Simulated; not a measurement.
# Cost against accuracy in the optics of TiO2 (Rutile), part 2 of 2

How far do the settings move the optical read-outs of TiO2 (Rutile)?

DFT, PBE, plane-wave PAW, default files, scalar-relativistic, independent-particle optical response without local fields.

So far. Step 6 (Scissors of 1.6 eV): ε∞ goes from 7.99 to 6.33, the least direct gap goes from 1.90 to 3.50 eV, the onset goes from 2.37 to 3.88 eV and the main peak goes from 2.99 to 4.59 eV, at about the same cost.

## (7) Scissors of 2 eV

The input, input.yaml:

```yaml
crystal:
  lattice:
    - [4.5922, 0.0, 0.0]
    - [0.0, 4.5922, 0.0]
    - [0.0, 0.0, 2.9574]
  atoms:
    - { symbol: Ti, position: [0.5, 0.5, 0.5] }
    - { symbol: Ti, position: [0.0, 0.0, 0.0] }
    - { symbol: O, position: [0.80496, 0.19504, 0.5] }
    - { symbol: O, position: [0.69504, 0.69504, 0.0] }
    - { symbol: O, position: [0.19504, 0.80496, 0.5] }
    - { symbol: O, position: [0.30496, 0.30496, 0.0] }
kpoints:
  mp_grid: { grid: [5, 5, 8] }
scf:
  occupations: { method: fixed }
hamiltonian:
  xc: pbe
  pseudopotentials: { kind: paw }
output:
  optics:
    e_range: [0, 14]
    de: 0.05
    sigma: 0.1
    scissors: 2.0
    nscf_kmesh: { grid: [6, 6, 8] }
    bands: { spectra_wanted_up_to: 14 }
```

Run with:

```
$ dft run input.yaml --threads 4 --pin off --max-ram 8192MiB --backend cpu --events-out ev --progress --plain --runs-dir out
```

Numbers of over 12 decimals in the logs are rounded to 6 here.

Output:

```text
[...]
Crystal: 6 atoms, lattice volume = 62.367 Å³
Basis set: ecut = 420 eV, 1217 PW (Γ)
Bands: 30, of which v1, the nominal top of the filled ones, is band 24 counted from 1 (23 counted from 0)
[...]
k-points: 30 of 200
[...]
SCF 1 converged in 9 iterations: F = -7277.279081 eV  dr2 = 7.97e-12
[...]
SCF converged after 9 iterations
Free energy (F): -7277.279081 eV
[...]
Fermi energy:    9.148328 eV
[...]
(head of the table of spectra)
# eps_inf(xx yy zz) = 5.727583 5.727583 6.674033
# eps_inf_bands = all
# eps_inf_summed_bands(xx yy zz) = 5.423674 5.423674 6.412029
# eps_inf_completed(xx yy zz) = 5.727583 5.727583 6.674033
# k_sum = mesh_cells
# eps2_relative_error = 0.0005
# eps_inf_relative_error = 0.0038
# f_sum_n_eff(xx yy zz) = 20.584131 20.584131 21.988703 of n_electrons = 48.000000
# f_sum_n_eff_momentum_only(xx yy zz) = 17.543344 17.543344 18.509789
# n_bands = 43
# n_bands_set_by = photon_energy
# valid_up_to_ev = 20.083105
# evaluated_top_ev = 80.600000
# all_electron_strengths = true
# band_completion = completed
# lanczos_steps = 15
# wanted_up_to_ev = 14.000000
# change_inside_cells = 0.0035 (estimated)
```

It took 22 s on 4 threads of Intel Xeon Platinum 8488C (Sapphire Rapids), shared host; peak memory 1.1 GiB.

Numbers from this step:

```
electronic dielectric constant ε∞, mean over x, y and z (by symmetry where fewer were run) : 6.043
absorption onset, first axis (α over 10⁴ cm⁻¹, or the direct gap if that lies higher)      : 4.264 eV
main peak of Im epsilon, first axis                                                        : 4.986 eV
least direct gap on the mesh                                                               : 3.898 eV
bands summed                                                                               : 43
spectra valid up to                                                                        : 20.08 eV
electrons in the f-sum                                                                     : 20.58
```

The Im ε, E ∥ x or y has structure finer than the step of the table below, so its rows give means over 0.5 eV, whole bins alone (the curve runs from 0 to 14 eV). Peaks (eV: height): base run 3.00: 12.8, 3.45: 11.7, 4.50: 10.8, 7.55: 8.10; scissors of 2 eV 5.00: 12.8, 5.45: 11.7, 6.50: 10.8, 9.55: 8.10.

The runs together, line E ∥ x or y. Im ε, E ∥ x or y against photon energy; means over each step:

| photon energy (eV) | base run | scissors of 2 eV |
| --- | --- | --- |
| 1.5 | 0 | 0 |
| 2.0 | 0.0363 | 0 |
| 2.5 | 0.946 | 0 |
| 3.0 | 9.37 | 0 |
| 3.5 | 10.3 | 0 |
| 4.0 | 8.89 | 0.0363 |
| 4.5 | 9.13 | 0.946 |
| 5.0 | 5.52 | 9.37 |
| 5.5 | 3.62 | 10.3 |
| 6.0 | 3.39 | 8.89 |
| 6.5 | 4.37 | 9.13 |
| 7.0 | 6.11 | 5.52 |
| 7.5 | 7.20 | 3.62 |
| 8.0 | 5.79 | 3.39 |
| 8.5 | 3.69 | 4.37 |
| 9.0 | 1.71 | 6.11 |
| 9.5 | 1.65 | 7.20 |
| 10.0 | 1.43 | 5.79 |
| 10.5 | 1.19 | 3.69 |
| 11.0 | 0.999 | 1.71 |
| 11.5 | 1.01 | 1.65 |
| 12.0 | 1.18 | 1.43 |
| 12.5 | 1.26 | 1.19 |
| 13.0 | 1.92 | 0.999 |
| 13.5 | 1.63 | 1.01 |

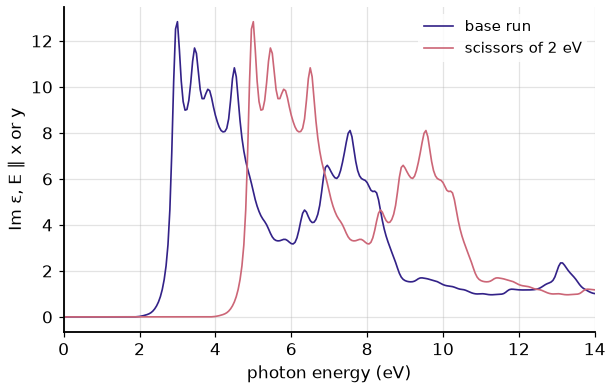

Im ε, E ∥ x or y against photon energy.

ε∞ goes from 7.99 to 6.04, the least direct gap goes from 1.90 to 3.90 eV, the onset goes from 2.37 to 4.26 eV and the main peak goes from 2.99 to 4.99 eV, at about the same cost.

## (8) Runs side by side

Times are for 4 threads of Intel Xeon Platinum 8488C (Sapphire Rapids), shared host. Results by setting:

| no. | run | least direct gap on the mesh (eV) | absorption onset, first axis (α over 10⁴ cm⁻¹, or the direct gap if that lies higher) (eV) | electronic dielectric constant ε∞, mean over x, y and z (by symmetry where fewer were run) | main peak of Im epsilon, first axis (eV) | time | memory (GiB) |
| --- | --- | --- | --- | --- | --- | --- | --- |
| 1 | spectrum | 1.898 | 2.366 | 7.987 | 2.986 | 23 s | 1.2 |
| 2 | scissors of 0.4 eV | 2.298 | 2.742 | 7.462 | 3.385 | 21 s | 1.2 |
| 3 | scissors of 0.8 eV | 2.698 | 3.119 | 7.024 | 3.785 | 21 s | 1.2 |
| 4 | scissors of 1.2 eV | 3.098 | 3.501 | 6.650 | 4.185 | 21 s | 1.2 |
| 5 | scissors of 1.6 eV | 3.498 | 3.881 | 6.325 | 4.586 | 23 s | 1.2 |
| 6 | scissors of 2 eV | 3.898 | 4.264 | 6.043 | 4.986 | 22 s | 1.1 |

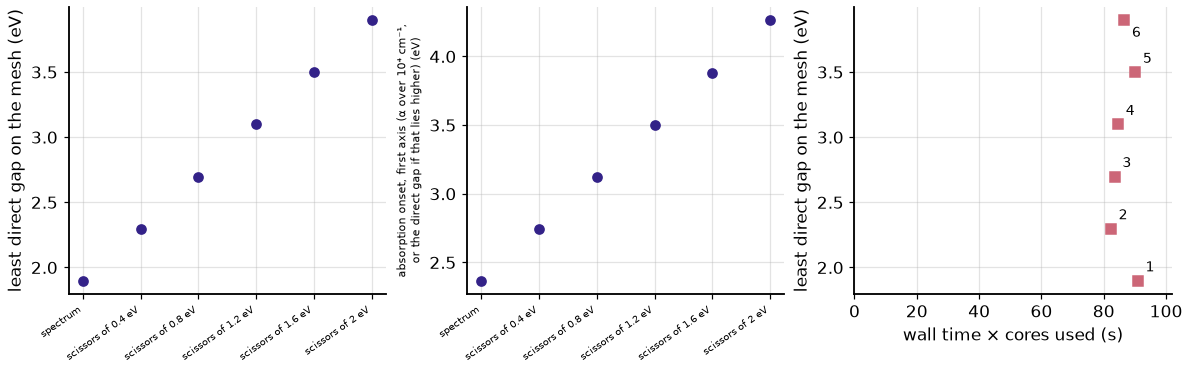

The series as plots; the last panel sets the first result against cost, with the runs numbered as in the table.

## (9) Outcome

```json
{
 "electronic dielectric constant ε∞, mean over x, y and z (by symmetry where fewer were run) (independent particles)": "7.99",
 "absorption onset, first axis (α over 10⁴ cm⁻¹, or the direct gap if that lies higher)": "2.37 eV",
 "main peak of Im epsilon, first axis": "2.99 eV",
 "photocurrent from vertical transitions in a film 500 nm thick on a perfect mirror (two passes), AM1.5G, no front reflection, all carriers collected": "9.41 mA/cm²"
}
```

What this shows: ε∞ moves most in “scissors of 2 eV” (-24 %), “scissors of 1.6 eV” (-21 %) and “scissors of 1.2 eV” (-17 %). The absorption coefficient passes 10⁴ cm⁻¹ only at 2.37 eV, 0.47 eV above the least direct gap: the lowest transitions are weak or forbidden for this polarisation, or few states take part. Across the runs of step 8 the least direct gap on the mesh runs from 1.90 eV (spectrum) to 3.90 eV (scissors of 2 eV). Excitons and phonon-assisted transitions are missing, and so are local fields; PBE gaps are as a rule too small, which pulls the onset down and ε∞ up. In the base run ε includes the program's bounded estimate of what the bands above those summed add.

[Logs are printed without paths, hosts, clocks, repeated set-up lines and the standing remarks that a program may print on its own settings, such as how far it seeks lower states.]

[Hosts, paths, dates, database ids (printed as entryN), source tags and the programs' standing remarks are cut or masked in the printed files.]
